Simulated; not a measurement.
**The substitutional impurity Cd_Ca in CaO (Fm-3m) at charge +1**

Aim: the structure, spin and electronic states of Cd_Ca in CaO (Fm-3m) with charge +1. The model is a cell of 54 host atoms with 1 Ca taken out and 1 Cd put in.

Main program and level: unnamed code; plane-wave PAW DFT, r2SCAN; relaxation and single points of a defect supercell at fixed charge in a uniform background.

### 1. The structure

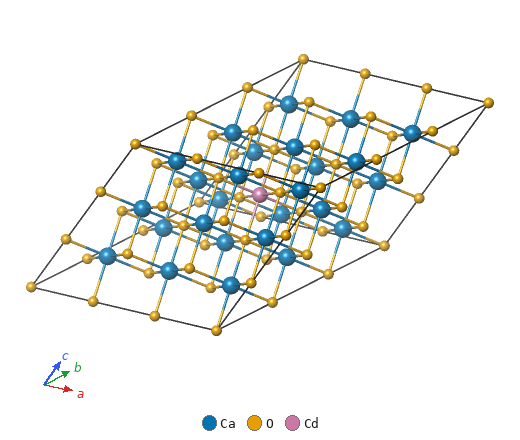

The cell as given, from a free direction (calcium blue, oxygen orange, cadmium pink). Bonds to atoms that aren't drawn are left out. Some periodic images of atoms are drawn too.

The cell holds 54 atoms: 26 Ca, 27 O and 1 Cd. Cell: a = 10.173 Å, b = 10.173 Å, c = 10.173 Å, α = 60.0°, β = 60.0°, γ = 60.0°. It derives from CaO (space group Fm-3m). Nearest the centre at fractional (0.667, 0.667, 0.333): Cd51 at 0.00 Å, O28 at 2.40 Å, O44 at 2.40 Å, O32 at 2.40 Å, O34 at 2.40 Å, O46 at 2.40 Å, O50 at 2.40 Å, Ca21 at 3.39 Å. The cell carries charge +1.

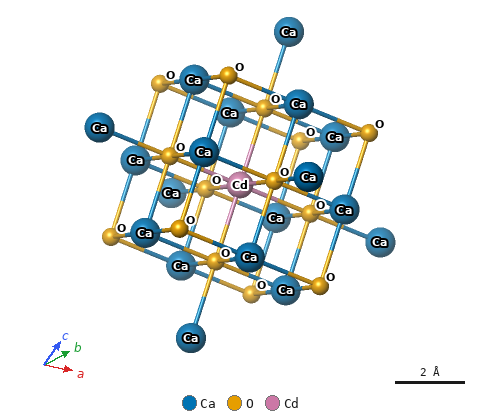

The atoms within 5 Å of the centre.

Screening for the image-charge correction: ε∞ = 3.85, ε0 = 16.67, computed on the host (DFPT, PBEsol, on the r2SCAN cell), and a cell off the functional's own equilibrium shifts the ionic part.

The cell's shortest repeat is 10.2 Å.

Spin is on, and the cell's moment is fixed at 1 μB.

### 2. Geometry, r2SCAN

Each atom starts 0.05 Å or so off its site in a random direction: a symmetric start keeps its symmetry, and would miss off-centre moves and Jahn–Teller distortions. Forces are taken at one point at (¼, ¼, ¼). The cell holds 1 electron fewer than the neutral one, with a uniform background that keeps it neutral on the whole. The electron count is odd, so at least one spin is unpaired; this run locks the moment at 1 μB.

Input file qp1_M1.relax/input.yaml:

```yaml
crystal:
  lattice:
    - [0.0, 7.19307716, 7.19307716]
    - [7.19307716, 0.0, 7.19307716]
    - [7.19307716, 7.19307716, 0.0]
  atoms:
    - { symbol: Ca, position: [0.0, 0.0, 0.0] }
    - { symbol: O, position: [0.16666667, 0.16666667, 0.16666667] }
    - { symbol: Ca, position: [0.0, 0.0, 0.33333333] }
    - { symbol: O, position: [0.16666667, 0.16666667, 0.5] }
    - { symbol: Ca, position: [0.0, 0.0, 0.66666667] }
    - { symbol: O, position: [0.16666667, 0.16666667, 0.83333333] }
    - { symbol: Ca, position: [0.0, 0.33333333, 0.0] }
    - { symbol: O, position: [0.16666667, 0.5, 0.16666667] }
    - { symbol: Ca, position: [0.0, 0.33333333, 0.33333333] }
    - { symbol: O, position: [0.16666667, 0.5, 0.5] }
    - { symbol: Ca, position: [0.0, 0.33333333, 0.66666667] }
    - { symbol: O, position: [0.16666667, 0.5, 0.83333333] }
    - { symbol: Ca, position: [0.0, 0.66666667, 0.0] }
    - { symbol: O, position: [0.16666667, 0.83333333, 0.16666667] }
    - { symbol: Ca, position: [0.0, 0.66666667, 0.33333333] }
    - { symbol: O, position: [0.16666667, 0.83333333, 0.5] }
    - { symbol: Ca, position: [0.0, 0.66666667, 0.66666667] }
    - { symbol: O, position: [0.16666667, 0.83333333, 0.83333333] }
    - { symbol: Ca, position: [0.33333333, 0.0, 0.0] }
    - { symbol: O, position: [0.5, 0.16666667, 0.16666667] }
    - { symbol: Ca, position: [0.33333333, 0.0, 0.33333333] }
    - { symbol: O, position: [0.5, 0.16666667, 0.5] }
    - { symbol: Ca, position: [0.33333333, 0.0, 0.66666667] }
    - { symbol: O, position: [0.5, 0.16666667, 0.83333333] }
    - { symbol: Ca, position: [0.33333333, 0.33333333, 0.0] }
    - { symbol: O, position: [0.5, 0.5, 0.16666667] }
    - { symbol: Ca, position: [0.33333333, 0.33333333, 0.33333333] }
    - { symbol: O, position: [0.5, 0.5, 0.5] }
    - { symbol: Ca, position: [0.33333333, 0.33333333, 0.66666667] }
    - { symbol: O, position: [0.5, 0.5, 0.83333333] }
    - { symbol: Ca, position: [0.33333333, 0.66666667, 0.0] }
    - { symbol: O, position: [0.5, 0.83333333, 0.16666667] }
    - { symbol: Ca, position: [0.33333333, 0.66666667, 0.33333333] }
    - { symbol: O, position: [0.5, 0.83333333, 0.5] }
    - { symbol: Ca, position: [0.33333333, 0.66666667, 0.66666667] }
    - { symbol: O, position: [0.5, 0.83333333, 0.83333333] }
    - { symbol: Ca, position: [0.66666667, 0.0, 0.0] }
    - { symbol: O, position: [0.83333333, 0.16666667, 0.16666667] }
    - { symbol: Ca, position: [0.66666667, 0.0, 0.33333333] }
    - { symbol: O, position: [0.83333333, 0.16666667, 0.5] }
    - { symbol: Ca, position: [0.66666667, 0.0, 0.66666667] }
    - { symbol: O, position: [0.83333333, 0.16666667, 0.83333333] }
    - { symbol: Ca, position: [0.66666667, 0.33333333, 0.0] }
    - { symbol: O, position: [0.83333333, 0.5, 0.16666667] }
    - { symbol: Ca, position: [0.66666667, 0.33333333, 0.33333333] }
    - { symbol: O, position: [0.83333333, 0.5, 0.5] }
    - { symbol: Ca, position: [0.66666667, 0.33333333, 0.66666667] }
    - { symbol: O, position: [0.83333333, 0.5, 0.83333333] }
    - { symbol: Ca, position: [0.66666667, 0.66666667, 0.0] }
    - { symbol: O, position: [0.83333333, 0.83333333, 0.16666667] }
    - { symbol: Cd, position: [0.66666667, 0.66666667, 0.33333333] }
    - { symbol: O, position: [0.83333333, 0.83333333, 0.5] }
    - { symbol: Ca, position: [0.66666667, 0.66666667, 0.66666667] }
    - { symbol: O, position: [0.83333333, 0.83333333, 0.83333333] }
  host:
    repeats: [3, 3, 3]
    atoms:
      - { symbol: Ca, position: [0.0, 0.0, 0.0] }
      - { symbol: O, position: [0.5, 0.5, 0.5] }
total_charge: 1
basis:
  ecutwfc: 500
  xc_grid: 2
hamiltonian:
  xc: r2scan
  pseudopotentials: { kind: paw, paw: { folder: soft_1 } }
kpoints:
  mp_grid: { grid: [1, 1, 1], shift: [0.25, 0.25, 0.25] }
magnetization:
  spin_polarized: true
  initial_magnetization: 1
  spin_locking: { lock_magnetization: hard }
scf:
  occupations: { method: fixed }
  max_iter: 60
output:
  forces: true
  charged_corrections:
    epsilon: 3.85
    static_epsilon: 16.67
    defect_position: [0.666667, 0.666667, 0.333333]
relax:
  f_tol: 0.02
  max_steps: 80
  random_displacement: { amplitude: 0.05, seed: 8340 }
checkpoint:
  write: "../qp1_M1.relax.run"
  compress: false
  write_wavefunctions: true
  write_every: 100000
```

Command:

```
dft run input.yaml --threads 4 --pin off --max-ram 15073MiB --backend cpu --events-out ev --progress --plain --runs-dir out
```

Numbers of over 12 decimals in the logs are rounded to 6 here.

The log of the run:

```text
[... repeated set-up lines and file paths are left out, and long positions are rounded to six places ...]
Warning: This run holds its total moment fixed (magnetization.spin_locking.lock_magnetization: hard) and mixes its density by anderson or broyden (scf.mixing.algorithm, typed or taken by auto). [...]
Engine: dft, aarch64-unknown-linux-gnu
Pseudopotentials: kind: paw
Pseudopotential: Ca, paw, valence charge 10, recommended cutoff 500 eV (meta_gga), soft_1/Ca.paw
Pseudopotential: O, paw, valence charge 6, recommended cutoff 500 eV (meta_gga), soft_1/O.paw
Pseudopotential: Cd, paw, valence charge 20, recommended cutoff 500 eV (meta_gga), soft_1/Cd.paw
Functional definition: r2SCAN
  parameter k0 = 0.174
  parameter k1 = 0.065
  parameter a1 = 4.9479
  exchange = r2scan_x(k0 = k0, k1 = k1, a1 = a1)
  correlation = r2scan_c
Crystal: 54 atoms, lattice volume = 744.345 Å³
Basis set: ecut = 500 eV, 18883 PW (Γ), exchange–correlation on 150×150×150 points (8 copies of the dense FFT grid, shifted against one another)
Bands: 275, of which v1, the nominal top of the filled ones, is band 221 counted from 1 (220 counted from 0)
Symmetry: 1 space group operations
k-points: 1
Non-local potential: Ca, projectors of the file, l = 0: 3, l = 1: 2, l = 2: 2
Non-local potential: O, projectors of the file, l = 0: 2, l = 1: 2, l = 2: 1
Non-local potential: Cd, projectors of the file, l = 0: 3, l = 1: 2, l = 2: 2, l = 3: 1
PAW form: soft (Blöchl's): semilocal exchange-correlation on the pseudo side does not see the compensation charge
PAW frozen core: Ca, regenerated for the run's functional (the file was generated under x = pbe(κ = 0.804, μ = 0.219515), c = pbe(β = 0.066725))
PAW frozen core: O, regenerated for the run's functional (the file was generated under x = pbe(κ = 0.804, μ = 0.219515), c = pbe(β = 0.066725))
PAW frozen core: Cd, regenerated for the run's functional (the file was generated under x = pbe(κ = 0.804, μ = 0.219515), c = pbe(β = 0.066725))
PAW one-centre angular grid: Ca, 302 points (default); XC on 160 Gauss nodes
PAW one-centre angular grid: O, 302 points (default); XC on 160 Gauss nodes
PAW one-centre angular grid: Cd, 590 points (default); XC on 160 Gauss nodes
Initial density: superposition of atomic densities (chi_scale 0.1, normalization cell, long waves kept (reshape's long-wave potential 0.07 eV rms))
Starting moments: Σ|m| = 1 μB on 54 of 54 sites
Initial wavefunctions: pseudopotential atomic-orbital guess
Functional: x = r2scan, c = r2scan; τ floored in thin density (d = 2e-4 eV/Å³)
SCF iter   1: F=—  HF=-71096.424089 eV  |F-HF|=—  |Δ(HF+E_count)|=         —  Δρ=4.61e-2 (↑4.27e-2 ↓4.61e-2)  dr2=5.57e1  dr2_τ=3.26e-1  dr2_m=1.93e-1  M=1.000 μB ∫|m|=1.079 μB  β_m=1.20  ethr=3.10e-3  ⟨swp⟩=5.0  Hψ=1698  notcnv=0  defer=108
preconditioner: auto → Resta (q_TF=auto, 2.500 Å⁻¹)  ε∞=3.2  [insulator: Δε(μ)=0.099 eV  Ē_g=17.887 eV  n_scr=180 (ndim 8)  ℏωp=26.6 eV  f_vac=0.000  ε∞_Penn≈3.2]
spin=Collinear: Resta preconditioning applied to the charge; magnetization (m = ρ↑ − ρ↓) channel mixes plain (no charge-response kernel on spin).
SCF iter   2: F=—  HF=-71089.781871 eV  |F-HF|=—  |Δ(HF+E_count)|=    6.64e0  Δρ=2.02e-2 (↑2.02e-2 ↓2.01e-2)  dr2=1.39e1  dr2_τ=2.14e-1  dr2_m=4.58e-3  M=1.000 μB ∫|m|=1.189 μB  β_m=1.20  ethr=3.10e-3  ⟨swp⟩=3.5  Hψ=1252  notcnv=0  defer=102  κ⁻¹=1.0e0(r=1)
SCF iter   3: F=—  HF=-71088.859992 eV  |F-HF|=—  |Δ(HF+E_count)|=   9.22e-1  Δρ=1.66e-2 (↑1.23e-2 ↓1.66e-2)  dr2=6.47e0  dr2_τ=7.74e-2  dr2_m=2.23e-1  M=1.000 μB ∫|m|=1.273 μB  β_m=1.20  ethr=3.10e-3  ⟨swp⟩=2.5  Hψ=805  notcnv=0  defer=101  κ⁻¹=1.0e-1(r=2)
SCF iter   4: F=—  HF=-71089.297947 eV  |F-HF|=—  |Δ(HF+E_count)|=   4.38e-1  Δρ=1.10e-2 (↑8.87e-3 ↓1.10e-2)  dr2=2.53e0  dr2_τ=4.74e-2  dr2_m=1.32e-1  M=1.000 μB ∫|m|=1.247 μB  β_m=1.20  ethr=1.47e-3  ⟨swp⟩=2.0  Hψ=647  notcnv=0  defer=102  κ⁻¹=7.9e-2(r=3)
SCF iter   5: F=—  HF=-71089.769306 eV  |F-HF|=—  |Δ(HF+E_count)|=   4.71e-1  Δρ=9.17e-3 (↑5.15e-3 ↓9.17e-3)  dr2=1.14e0  dr2_τ=2.54e-2  dr2_m=1.07e-1  M=1.000 μB ∫|m|=1.288 μB  β_m=1.20  ethr=5.74e-4  ⟨swp⟩=2.0  Hψ=761  notcnv=0  defer=104  κ⁻¹=2.6e-2(r=4)
SCF iter   6: F=—  HF=-71089.881000 eV  |F-HF|=—  |Δ(HF+E_count)|=   1.12e-1  Δρ=5.50e-3 (↑3.23e-3 ↓5.50e-3)  dr2=3.78e-1  dr2_τ=7.18e-3  dr2_m=4.36e-2  M=1.000 μB ∫|m|=1.263 μB  β_m=1.20  ethr=2.58e-4  ⟨swp⟩=4.0  Hψ=644  notcnv=0  defer=103  κ⁻¹=5.2e-3(r=5)
SCF iter   7: F=—  HF=-71089.932394 eV  |F-HF|=—  |Δ(HF+E_count)|=   5.14e-2  Δρ=2.61e-3 (↑1.84e-3 ↓2.61e-3)  dr2=1.09e-1  dr2_τ=1.71e-3  dr2_m=4.63e-3  M=1.000 μB ∫|m|=1.258 μB  β_m=1.20  ethr=8.56e-5  ⟨swp⟩=2.5  Hψ=683  notcnv=0  defer=104  κ⁻¹=7.9e-4(r=6)
SCF iter   8: F=—  HF=-71089.943093 eV  |F-HF|=—  |Δ(HF+E_count)|=   1.07e-2  Δρ=2.11e-3 (↑1.26e-3 ↓2.11e-3)  dr2=4.69e-2  dr2_τ=1.01e-3  dr2_m=4.87e-3  M=1.000 μB ∫|m|=1.265 μB  β_m=1.20  ethr=2.48e-5  ⟨swp⟩=2.5  Hψ=719  notcnv=0  defer=105  κ⁻¹=6.4e-4(r=7)
SCF iter   9: F=—  HF=-71089.948590 eV  |F-HF|=—  |Δ(HF+E_count)|=   5.50e-3  Δρ=1.38e-3 (↑8.42e-4 ↓1.38e-3)  dr2=2.02e-2  dr2_τ=3.90e-4  dr2_m=1.61e-3  M=1.000 μB ∫|m|=1.260 μB  β_m=1.20  ethr=1.06e-5  ⟨swp⟩=2.0  Hψ=720  notcnv=0  defer=105  κ⁻¹=5.5e-4(r=8)
SCF iter  10: F=—  HF=-71089.952041 eV  |F-HF|=—  |Δ(HF+E_count)|=   3.45e-3  Δρ=8.65e-4 (↑5.84e-4 ↓8.65e-4)  dr2=7.96e-3  dr2_τ=1.19e-4  dr2_m=5.23e-4  M=1.000 μB ∫|m|=1.258 μB  β_m=1.20  ethr=4.58e-6  ⟨swp⟩=2.0  Hψ=653  notcnv=0  defer=105  κ⁻¹=3.4e-4(r=8)
SCF iter  11: F=—  HF=-71089.955336 eV  |F-HF|=—  |Δ(HF+E_count)|=   3.30e-3  Δρ=4.55e-4 (↑3.73e-4 ↓4.55e-4)  dr2=2.21e-3  dr2_τ=2.93e-5  dr2_m=1.01e-4  M=1.000 μB ∫|m|=1.257 μB  β_m=1.20  ethr=1.80e-6  ⟨swp⟩=2.0  Hψ=653  notcnv=0  defer=105  κ⁻¹=1.8e-4(r=8)
SCF iter  12: F=—  HF=-71089.956211 eV  |F-HF|=—  |Δ(HF+E_count)|=   8.75e-4  Δρ=2.57e-4 (↑1.96e-4 ↓2.57e-4)  dr2=7.13e-4  dr2_τ=8.35e-6  dr2_m=4.80e-5  M=1.000 μB ∫|m|=1.255 μB  β_m=1.20  ethr=5.02e-7  ⟨swp⟩=2.0  Hψ=650  notcnv=0  defer=105  κ⁻¹=2.3e-4(r=8)
SCF iter  13: F=—  HF=-71089.956508 eV  |F-HF|=—  |Δ(HF+E_count)|=   2.96e-4  Δρ=8.71e-5 (↑7.23e-5 ↓8.71e-5)  dr2=9.87e-5  dr2_τ=1.45e-6  dr2_m=2.98e-6  M=1.000 μB ∫|m|=1.254 μB  β_m=1.20  ethr=1.62e-7  ⟨swp⟩=2.5  Hψ=654  notcnv=0  defer=105  κ⁻¹=1.7e-4(r=8)
SCF iter  14: F=—  HF=-71089.956559 eV  |F-HF|=—  |Δ(HF+E_count)|=   5.13e-5  Δρ=4.40e-5 (↑3.63e-5 ↓4.40e-5)  dr2=2.82e-5  dr2_τ=3.68e-7  dr2_m=1.89e-6  M=1.000 μB ∫|m|=1.254 μB  β_m=1.20  ethr=2.24e-8  ⟨swp⟩=2.0  Hψ=677  notcnv=0  defer=105  κ⁻¹=6.1e-5(r=8)
[...]
SCF iter   4: F=—  HF=-71090.486167 eV  |F-HF|=—  |Δ(HF+E_count)|=   9.52e-5  Δρ=5.89e-5 (↑5.89e-5 ↓5.82e-5)  dr2=8.36e-5  dr2_τ=2.28e-6  dr2_m=1.07e-6  M=1.000 μB ∫|m|=1.261 μB  β_m=1.20  ethr=1.51e-7  ⟨swp⟩=2.0  Hψ=792  notcnv=0  defer=94  κ⁻¹=5.3e-3(r=3)
SCF iter   5: F=—  HF=-71090.487606 eV  |F-HF|=—  |Δ(HF+E_count)|=   1.44e-3  Δρ=3.50e-5 (↑2.92e-5 ↓3.50e-5)  dr2=2.17e-5  dr2_τ=5.05e-7  dr2_m=5.67e-7  M=1.000 μB ∫|m|=1.261 μB  β_m=1.20  ethr=1.90e-8  ⟨swp⟩=2.5  Hψ=831  notcnv=0  defer=94  κ⁻¹=5.8e-4(r=4)
SCF iter   6: F=—  HF=-71090.487605 eV  |F-HF|=—  |Δ(HF+E_count)|=   2.97e-7  Δρ=2.30e-5 (↑1.79e-5 ↓2.30e-5)  dr2=7.60e-6  dr2_τ=2.65e-7  dr2_m=5.45e-7  M=1.000 μB ∫|m|=1.261 μB  β_m=1.20  ethr=4.93e-9  ⟨swp⟩=2.0  Hψ=648  notcnv=0  defer=94  κ⁻¹=5.6e-4(r=5)
SCF iter   7: F=—  HF=-71090.487606 eV  |F-HF|=—  |Δ(HF+E_count)|=   1.03e-6  Δρ=1.39e-5 (↑8.48e-6 ↓1.39e-5)  dr2=2.64e-6  dr2_τ=6.89e-8  dr2_m=1.82e-7  M=1.000 μB ∫|m|=1.261 μB  β_m=1.20  ethr=1.72e-9  ⟨swp⟩=2.0  Hψ=648  notcnv=0  defer=94  κ⁻¹=7.8e-5(r=6)
SCF iter   8: F=—  HF=-71090.487607 eV  |F-HF|=—  |Δ(HF+E_count)|=   3.55e-7  Δρ=5.25e-6 (↑4.35e-6 ↓5.25e-6)  dr2=3.27e-7  dr2_τ=1.30e-8  dr2_m=1.66e-8  M=1.000 μB ∫|m|=1.261 μB  β_m=1.20  ethr=5.98e-10  ⟨swp⟩=2.0  Hψ=654  notcnv=0  defer=94  κ⁻¹=1.1e-5(r=7)
SCF iter   9: F=—  HF=-71090.487607 eV  |F-HF|=—  |Δ(HF+E_count)|=   1.21e-7  Δρ=2.90e-6 (↑2.83e-6 ↓2.90e-6)  dr2=9.21e-8  dr2_τ=4.08e-9  dr2_m=5.22e-10  M=1.000 μB ∫|m|=1.261 μB  β_m=1.20  ethr=2.27e-11  ⟨swp⟩=3.0  Hψ=1423  notcnv=0  κ⁻¹=2.7e-6(r=8)
SCF iter  10: F=-71090.487607 eV  HF=-71090.487607 eV  |F-HF|=8.85e-9  |Δ(HF+E_count)|=   6.47e-8  Δρ=1.08e-6 (↑1.08e-6 ↓1.07e-6)  dr2=1.57e-8  dr2_τ=6.33e-10  dr2_m=4.06e-10  M=1.000 μB ∫|m|=1.261 μB  ethr=2.09e-11  ⟨swp⟩=3.0  Hψ=1164  notcnv=0
SCF 5 converged in 10 iterations: F = -71090.487607 eV  dr2 = 1.57e-8
relax step   5: F+E_penalty+E_count = -71090.48760680 eV  Δ(F+E_penalty+E_count) = -1.405e-3 eV  max|allowed force component| = 1.066e-2 eV/Å  Δτ_max = 0.0065 Å  (10 SCF iters, accepted)
NSCF: frozen V_eff on 1 k-points
the band table was solved once a step of the walk had ended and its energy, with any forces and stress, was formed, with the checks that follow a solve (2499 applications of the Hamiltonian). They found nothing against the state; [...]
iter 1 solved again at ethr=3.56e-12 eV; its pass at ethr=3.10e-3 eV (dr2=1.57e-8 eV) is discarded
SCF iter   1: F=—  HF=-71090.487607 eV  |F-HF|=—  |Δ(HF+E_count)|=         —  Δρ=1.08e-6 (↑1.08e-6 ↓1.07e-6)  dr2=1.57e-8  dr2_τ=6.35e-10  dr2_m=4.05e-10  M=1.000 μB ∫|m|=1.261 μB  β_m=1.20  ethr=3.56e-12  ⟨swp⟩=2.0  Hψ=1965  notcnv=0
SCF iter   2: F=-71090.487607 eV  HF=-71090.487607 eV  |F-HF|=6.29e-9  |Δ(HF+E_count)|=   4.79e-9  Δρ=7.63e-7 (↑7.57e-7 ↓7.63e-7)  dr2=8.06e-9  dr2_τ=2.88e-10  dr2_m=2.10e-11  M=1.000 μB ∫|m|=1.261 μB  ethr=3.56e-12  ⟨swp⟩=2.0  Hψ=999  notcnv=0
SCF 6 converged in 2 iterations: F = -71090.487607 eV  dr2 = 8.06e-9
NSCF: frozen V_eff on 1 k-points
the band table was solved once a step of the walk had ended and its energy, with any forces and stress, was formed, with the checks that follow a solve (1761 applications of the Hamiltonian). They found nothing against the state; [...]
SCF converged after 2 iterations
Stability not checked: this state was not tested for a lower state beside it, because the mixer in use, unlike msr1, does not test its closes by its own steps (another_mixer; see scf.mixing.algorithm and scf.lower_state_search)
Magnetization: 1.0000 μB (221.0000 up, 220.0000 down)
Absolute magnetization: 1.2623 μB (∫|ρ↑−ρ↓|, with the PAW one-centre terms)
Spin contamination: 0.0018 ħ² per cell (⟨S²⟩ above its minimum at these occupations)
Per-site moments (μB) at R_I (Å): [(-0.00117509, 0.986979), (0.036714, 0.987627), (-0.00129836, 0.989277), [... 51 left out ...]
Free energy (F): -71090.487607 eV
Harris-Foulkes:  -71090.487607 eV  (|F-HF|=6.29e-9)
Internal energy: -71090.487607 eV  (E = F + TS)
E sigma→0 (E₀):  -71090.487607 eV
Fermi energy:    7.471004 (↑ 7.431720, ↓ 7.471004) eV
--- Per-component energies (eV) ---
  E_band       = -3386.696090
  E_kinetic    = 11686.250011
  E_local      = -27140.744918  (includes V_loc(G=0)·N_el)
  E_nonlocal   = 3847.549375
  E_hartree    = 9529.545775
  E_xc         = -5413.032251
  E_vxc        = -7713.947811  (∫ρ·V_xc dr)
  E_paw        = -31215.948280  (= ΣΔE_a)
  E_vpaw       = -3600.727578  (= ΣTr[D̂ρ^β])
  E_aug_tail   = 0.007176  (compensation charges beyond the density's cutoff)
  E_vtau       = 475.826257  (kinetic-family band-sum trace: ∫τ·v_τ [+ j·A + Jᵃ·Aᵃ] dr)
  E_ewald      = -32376.950016
  E_core_change = -7.164479  (= ΣΔE_core)
  E_smearing   = -0.000000  (= −TS)
  E_closure    = -0.000000  (closes the sum)
  E_deformation_potential = 19.277083  (in the stress; not in F)
  Σ components = -71090.487607   (vs F -71090.487607, Δ=0.00e0)
--- Forces (eV/Å), atoms counted from 1 ---
  atom   1  Ca    -0.00148619    -0.00400797    -0.01137060
  atom   2  O      0.00515703    -0.00227475    -0.00399493
  [... 25 atoms left out ...]
  atom  28  O     -0.00412996    -0.00117044    -0.00972537
  [... 3 atoms left out ...]
  atom  32  O     -0.00061334    -0.00744803    -0.00118103
  atom  33  Ca     0.00087372     0.00218382     0.00370783
  atom  34  O      0.00290668    -0.00077856     0.00187990
  atom  35  Ca     0.00136712     0.00251069     0.00052630
  [... 8 atoms left out ...]
  atom  44  O     -0.00638719    -0.00334523    -0.00140241
  atom  45  Ca     0.00248277    -0.00004177     0.00390273
  atom  46  O      0.00253109     0.00835986     0.00086855
  [... 3 atoms left out ...]
  atom  50  O      0.00256812     0.00099635     0.00984501
  atom  51  Cd     0.00283892     0.00061127     0.00073858
  [... 3 atoms left out ...]
  max |Σ_I F_I| component: 4.40e-2 eV/Å
--- Charged-cell corrections in eV (Makov–Payne, q = +1.000 e, ε = 16.670) ---
  F (periodic)     = -71090.487607  (uncorrected; the corrections below are reported, never added to it)
  E_corr1          = +0.137647  (monopole, q²α_M/2εL)
  F Makov-Payne    = -71090.349959  (F + E_corr1; no measured alignment; for a localised charge, not one spread in a band: unchecked)
  no potential alignment in this run, which stands beside a crystal: run the host's input off dft write-host-input, and read the two finished runs by dft place-levels (neither reads a slab, a wire or a sheet, whose cell leaves a vacuum)
--- Band table (eV) ---
  k-point 0 ↑: bands = ["-95.3483", "-55.5396", "-55.5214", "-55.5048", [... 267 left out ...] "15.9003", "16.0390", "16.0409", "16.0442"]
  k-point 0 ↓: bands = ["-95.3305", "-55.5122", "-55.5041", "-55.4969", [... 267 left out ...] "15.9099", "16.0424", "16.0470", "16.0486"]
--- Relaxed structure (5 steps of the walk, 3 accepted, 0 SCFs on fresh bases) ---
  F+E_penalty+E_count = -71090.48760680 eV   max|allowed force component| = 1.066e-2 eV/Å
  atoms:
    - { symbol: Ca, position: [-8.192587915105369e-5, 0.000113, -0.000257] }
    - { symbol: O, position: [0.166531, 0.166354, 0.166679] }
    [... 25 atoms left out ...]
    - { symbol: O, position: [0.499375, 0.499488, 0.500274] }
    [... 3 atoms left out ...]
    - { symbol: O, position: [0.499158, 0.833647, 0.165957] }
    - { symbol: Ca, position: [0.334081, 0.666682, 0.333186] }
    - { symbol: O, position: [0.498851, 0.834114, 0.501274] }
    - { symbol: Ca, position: [0.334006, 0.666835, 0.665832] }
    [... 8 atoms left out ...]
    - { symbol: O, position: [0.833872, 0.498863, 0.165744] }
    - { symbol: Ca, position: [0.666765, 0.334161, 0.333033] }
    - { symbol: O, position: [0.833537, 0.499335, 0.500943] }
    [... 3 atoms left out ...]
    - { symbol: O, position: [0.833234, 0.833549, 0.166651] }
    - { symbol: Cd, position: [0.666374, 0.666490, 0.333396] }
    [... 3 atoms left out ...]
```

It took 5.3 min on 4 threads of Arm Neoverse V1, shared host; peak memory 3.3 GiB.

(Continued in part 2 of 2.)

[Logs are printed without paths, hosts, clocks, repeated set-up lines and the standing remarks that a program may print on its own settings, such as how far it seeks lower states.]

[Hosts, paths, dates, database ids (printed as entryN), source tags and the programs' standing remarks are cut or masked in the printed files.]

[A defect's name tells the site on which it was built; relaxed atoms can leave that site.]

[For some hosts the program warned that the k-mesh of the response run may be too coarse for force constants and the static dielectric constant; such warnings are not shown here.]
